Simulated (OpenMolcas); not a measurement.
# Multiconfigurational calculation, with input and output: Ni⁴⁺

- system: Ni⁴⁺, among 6 point charges of −1.5 e at 1.76 Å, trigonal prism (D3h), axial distortion 0.99, whose field is part of the energies.
- method: state-averaged SS-CASPT2, IPEA shift 0.25, imaginary shift 0.1 hartree, closed shells 3s 3p correlated, active space 6 electrons in the shell 3d, basis ANO-RCC-VDZP, DKH2 scalar Hamiltonian, spin-orbit coupling by RASSI with atomic mean-field integrals (OpenMolcas)

Key numbers:

- outcome: converged
- energy of the lowest spin-free term: −1526.13754 hartree
- energy of the lowest spin-orbit level: −1526.14187 hartree
- CASPT2 correlation energy: −0.2965 hartree
- largest spread among components of a term: 34.7 cm⁻¹
- lowest reference weight: 0.956
- hardware: 1 CPU thread, shared host
- wall time: 13 s

Notes:

To bear in mind: point charges lack covalency, field too small at true ligand charges; small active space favours high spin, ground spin may be wrong.

The input:
```
&GATEWAY
Coord
1

Ni 0.0 0.0 0.0
Basis=ANO-RCC-VDZP
Group=NoSym
NoMove
AngMom=0.0 0.0 0.0
AMFI
XField
6 Angstrom 0
1.320378 0.000000 1.163701 -1.500000
-0.660189 1.143481 1.163701 -1.500000
-0.660189 -1.143481 1.163701 -1.500000
1.320378 0.000000 -1.163701 -1.500000
-0.660189 1.143481 -1.163701 -1.500000
-0.660189 -1.143481 -1.163701 -1.500000
&SEWARD
&RASSCF
FileOrb=start.orb
Symmetry=1
Spin=5
nActEl=6 0 0
Inactive=9
Ras2=5
CIRoot=5 5 1
SDav=5
CIMx=300
Iter=120 100
PrWF=0.3
OrbListing=Nothing
MaxOrb=0
>>> COPY $Project.JobIph JOB001
&RASSCF
FileOrb=start.orb
Symmetry=1
Spin=3
nActEl=6 0 0
Inactive=9
Ras2=5
CIRoot=45 45 1
SDav=45
CIMx=300
Iter=120 100
PrWF=0.3
OrbListing=Nothing
MaxOrb=0
>>> COPY $Project.JobIph JOB002
&RASSCF
FileOrb=start.orb
Symmetry=1
Spin=1
nActEl=6 0 0
Inactive=9
Ras2=5
CIRoot=50 50 1
SDav=50
CIMx=300
Iter=120 100
PrWF=0.3
OrbListing=Nothing
MaxOrb=0
>>> COPY $Project.JobIph JOB003
&RASSI
NrOfJobIphs=3 5 45 50
1 2 3 4 5
1 2 3 4 5 6 7 8 9 10 11 12 13 14 15 16 17 18 19 20 21 22 23 24 25 26 27
28 29 30 31 32 33 34 35 36 37 38 39 40 41 42 43 44 45
1 2 3 4 5 6 7 8 9 10 11 12 13 14 15 16 17 18 19 20 21 22 23 24 25 26 27
28 29 30 31 32 33 34 35 36 37 38 39 40 41 42 43 44 45 46 47 48 49 50
IphNames
JOB001
JOB002
JOB003
EJob
SpinOrbit
DIPRint=1.0
SOCoupling=1000.0
Subsets=2
Property=9
'ANGMOM' 1 'ANGMOM' 2 'ANGMOM' 3 'MLTPL  1' 1 'MLTPL  1' 2 'MLTPL  1' 3
'AMFI' 1 'AMFI' 2 'AMFI' 3
SOProperty=3
'ANGMOM' 1 'ANGMOM' 2 'ANGMOM' 3
>>> COPY JOB001 $Project.JobIph
&CASPT2
Multistate=5 1 2 3 4 5
NoMult
Frozen=5
IPEA=0.25
Imaginary=0.1
MaxIter=60
WThr=0.0 0.3 0.05
PrWF=0.5
NoMix
>>> COPY JOB002 $Project.JobIph
&CASPT2
Multistate=45 1 2 3 4 5 6 7 8 9 10 11 12 13 14 15 16 17 18 19 20 21 22
23 24 25 26 27 28 29 30 31 32 33 34 35 36 37 38 39 40 41 42 43 44 45
NoMult
Frozen=5
IPEA=0.25
Imaginary=0.1
MaxIter=60
WThr=0.0 0.3 0.05
PrWF=0.5
NoMix
>>> COPY JOB003 $Project.JobIph
&CASPT2
Multistate=50 1 2 3 4 5 6 7 8 9 10 11 12 13 14 15 16 17 18 19 20 21 22
23 24 25 26 27 28 29 30 31 32 33 34 35 36 37 38 39 40 41 42 43 44 45 46
47 48 49 50
NoMult
Frozen=5
IPEA=0.25
Imaginary=0.1
MaxIter=60
WThr=0.0 0.3 0.05
PrWF=0.5
NoMix
```

The file start.orb holds starting orbitals from an earlier step. A driver script formed the levels outside the program, from RASSI's spin-orbit matrix and the CASPT2 energies (for multi-state variants, the effective Hamiltonian), averaged over the components of each term or state. The log and the time are those of the CASPT2 step.

Launched with:
```bash
OMP_NUM_THREADS=1 MOLCAS_MEM=1689 MOLCAS_PROJECT=a pymolcas a.inp > a.log  # once for each step of the input, in one work folder
```

The program's output (extracts):
```
--- CASPT2 ---
Orbital specifications:
      -----------------------

      Symmetry species                           1
                                                 a
      Frozen orbitals                            5
      Inactive orbitals                          4
      Active orbitals                            5
      Secondary orbitals                        20
      Deleted orbitals                           0
      Number of basis functions                 34
Type of calculation                        SS-CASPT2
      Fock operator                              state-specific
      IPEA shift                                 0.25
      Real shift                                 0.00
      Imaginary shift                            0.10
      The input orbitals will be transformed to quasi-canonical
Reference energy:       -1525.8410080629
      E2 (Non-variational):      -0.2964059896
      Shift correction:          -0.0000530675
      E2 (Variational):          -0.2964590571
      Total energy:           -1526.1374671200
      Residual norm:              0.0000006998
      Reference weight:           0.96463
      Contributions to the CASPT2 correlation energy
      Active & Virtual Only:         -0.0854833150
      One Inactive Excited:          -0.1474904034
      Two Inactive Excited:          -0.0634322712
Reference energy:       -1525.8410080624
      E2 (Non-variational):      -0.2965512474
      Shift correction:          -0.0000531678
      E2 (Variational):          -0.2966044151
      Total energy:           -1526.1376124775
      Residual norm:              0.0000007002
      Reference weight:           0.96459
      Contributions to the CASPT2 correlation energy
      Active & Virtual Only:         -0.0854972945
      One Inactive Excited:          -0.1474900249
      Two Inactive Excited:          -0.0635639280
::    CASPT2 Root  1     Total energy:  -1526.13746712
::    CASPT2 Root  2     Total energy:  -1526.13761248
::    CASPT2 Root  3     Total energy:  -1526.12125107
::    CASPT2 Root  4     Total energy:  -1526.11424901
::    CASPT2 Root  5     Total energy:  -1526.11424902
--- CASPT2 ---
Orbital specifications:
      -----------------------

      Symmetry species                           1
                                                 a
      Frozen orbitals                            5
      Inactive orbitals                          4
      Active orbitals                            5
      Secondary orbitals                        20
      Deleted orbitals                           0
      Number of basis functions                 34
Type of calculation                        SS-CASPT2
      Fock operator                              state-specific
      IPEA shift                                 0.25
      Real shift                                 0.00
      Imaginary shift                            0.10
      The input orbitals will be transformed to quasi-canonical
Reference energy:       -1525.7050368062
      E2 (Non-variational):      -0.2997361898
      Shift correction:          -0.0000524508
      E2 (Variational):          -0.2997886406
      Total energy:           -1526.0048254468
      Residual norm:              0.0000002100
      Reference weight:           0.96441
      Contributions to the CASPT2 correlation energy
      Active & Virtual Only:         -0.0844707251
      One Inactive Excited:          -0.1573439176
      Two Inactive Excited:          -0.0579215470
Reference energy:       -1525.7050321226
      E2 (Non-variational):      -0.2997363814
      Shift correction:          -0.0000524588
      E2 (Variational):          -0.2997888402
      Total energy:           -1526.0048209628
      Residual norm:              0.0000002100
      Reference weight:           0.96441
      Contributions to the CASPT2 correlation energy
      Active & Virtual Only:         -0.0844727067
      One Inactive Excited:          -0.1573414078
      Two Inactive Excited:          -0.0579222669
::    CASPT2 Root  1     Total energy:  -1526.00482545
::    CASPT2 Root  2     Total energy:  -1526.00482096
::    CASPT2 Root  3     Total energy:  -1526.00590259
::    CASPT2 Root  4     Total energy:  -1526.00590263
::    CASPT2 Root  5     Total energy:  -1526.00195603
::    CASPT2 Root  6     Total energy:  -1526.00198592
::    CASPT2 Root  7     Total energy:  -1526.00187554
::    CASPT2 Root  8     Total energy:  -1526.00184339
::    CASPT2 Root  9     Total energy:  -1526.00271965
::    CASPT2 Root 10     Total energy:  -1525.98820345
::    CASPT2 Root 11     Total energy:  -1525.98820328
::    CASPT2 Root 12     Total energy:  -1525.99923520
::    CASPT2 Root 13     Total energy:  -1525.99923569
::    CASPT2 Root 14     Total energy:  -1526.00288145
::    CASPT2 Root 15     Total energy:  -1525.99327837
::    CASPT2 Root 16     Total energy:  -1525.99315971
::    CASPT2 Root 17     Total energy:  -1525.98842960
::    CASPT2 Root 18     Total energy:  -1525.98841417
::    CASPT2 Root 19     Total energy:  -1525.98469228
::    CASPT2 Root 20     Total energy:  -1525.98469223
::    CASPT2 Root 21     Total energy:  -1525.97706791
::    CASPT2 Root 22     Total energy:  -1525.97236412
::    CASPT2 Root 23     Total energy:  -1525.97135995
::    CASPT2 Root 24     Total energy:  -1525.97140857
::    CASPT2 Root 25     Total energy:  -1525.97000582
::    CASPT2 Root 26     Total energy:  -1525.97000597
::    CASPT2 Root 27     Total energy:  -1525.96594660
::    CASPT2 Root 28     Total energy:  -1525.96592720
::    CASPT2 Root 29     Total energy:  -1525.96086473
::    CASPT2 Root 30     Total energy:  -1525.96085331
--- CASPT2 ---
Orbital specifications:
      -----------------------

      Symmetry species                           1
                                                 a
      Frozen orbitals                            5
      Inactive orbitals                          4
      Active orbitals                            5
      Secondary orbitals                        20
      Deleted orbitals                           0
      Number of basis functions                 34
Type of calculation                        SS-CASPT2
      Fock operator                              state-specific
      IPEA shift                                 0.25
      Real shift                                 0.00
      Imaginary shift                            0.10
      The input orbitals will be transformed to quasi-canonical
Reference energy:       -1525.6449800428
      E2 (Non-variational):      -0.2998433720
      Shift correction:          -0.0000533832
      E2 (Variational):          -0.2998967551
      Total energy:           -1525.9448767979
      Residual norm:              0.0000001208
      Reference weight:           0.96437
      Contributions to the CASPT2 correlation energy
      Active & Virtual Only:         -0.0838544244
      One Inactive Excited:          -0.1615986623
      Two Inactive Excited:          -0.0543902852
Reference energy:       -1525.6427870292
      E2 (Non-variational):      -0.3003996387
      Shift correction:          -0.0000533774
      E2 (Variational):          -0.3004530161
      Total energy:           -1525.9432400454
      Residual norm:              0.0000001582
      Reference weight:           0.96424
      Contributions to the CASPT2 correlation energy
      Active & Virtual Only:         -0.0836663911
      One Inactive Excited:          -0.1626059275
      Two Inactive Excited:          -0.0541273201
::    CASPT2 Root  1     Total energy:  -1525.94487680
::    CASPT2 Root  2     Total energy:  -1525.94324005
::    CASPT2 Root  3     Total energy:  -1525.94323961
::    CASPT2 Root  4     Total energy:  -1525.93851516
::    CASPT2 Root  5     Total energy:  -1525.93848581
::    CASPT2 Root  6     Total energy:  -1525.94178890
::    CASPT2 Root  7     Total energy:  -1525.94178389
::    CASPT2 Root  8     Total energy:  -1525.93789427
::    CASPT2 Root  9     Total energy:  -1525.93787143
::    CASPT2 Root 10     Total energy:  -1525.92743571
::    CASPT2 Root 11     Total energy:  -1525.92757430
::    CASPT2 Root 12     Total energy:  -1525.92847445
::    CASPT2 Root 13     Total energy:  -1525.92845494
::    CASPT2 Root 14     Total energy:  -1525.92990744
::    CASPT2 Root 15     Total energy:  -1525.92995724
::    CASPT2 Root 16     Total energy:  -1525.92249076
::    CASPT2 Root 17     Total energy:  -1525.92248968
::    CASPT2 Root 18     Total energy:  -1525.92430725
::    CASPT2 Root 19     Total energy:  -1525.92430629
::    CASPT2 Root 20     Total energy:  -1525.92712853
::    CASPT2 Root 21     Total energy:  -1525.91066015
::    CASPT2 Root 22     Total energy:  -1525.91065956
::    CASPT2 Root 23     Total energy:  -1525.91244253
::    CASPT2 Root 24     Total energy:  -1525.90070214
::    CASPT2 Root 25     Total energy:  -1525.89563299
::    CASPT2 Root 26     Total energy:  -1525.89563305
::    CASPT2 Root 27     Total energy:  -1525.89648028
::    CASPT2 Root 28     Total energy:  -1525.89632232
::    CASPT2 Root 29     Total energy:  -1525.86438960
::    CASPT2 Root 30     Total energy:  -1525.86014911
```

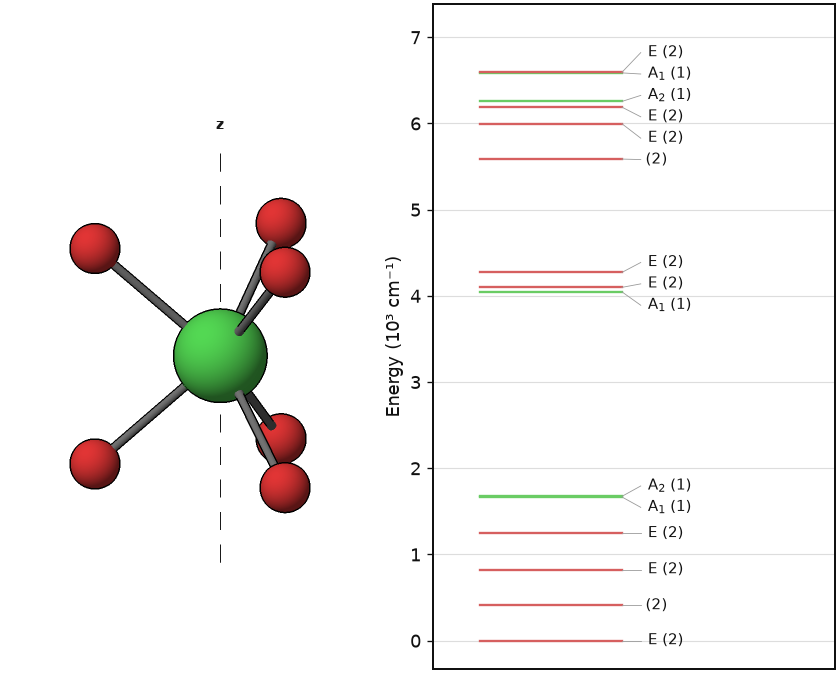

Fig. 1: Ni⁴⁺ (3d⁶) among 6 point charges of −1.5 e at 1.76 Å, arranged as: trigonal prism (D3h), axial distortion 0.99, with its levels. Labels give the representation in O, Td, D4 or D3 as the site allows (double group for half-integer spin) where it could be assigned and, in brackets, the degeneracy; spin-free states, where drawn, share the zero of the spin-orbit levels. The ground level is E, doubly degenerate, 100 % from states of spin multiplicity 5. Its principal g values are 0.00, 0.00 and 12.00, easy-axis. The next level lies at 409 cm⁻¹.
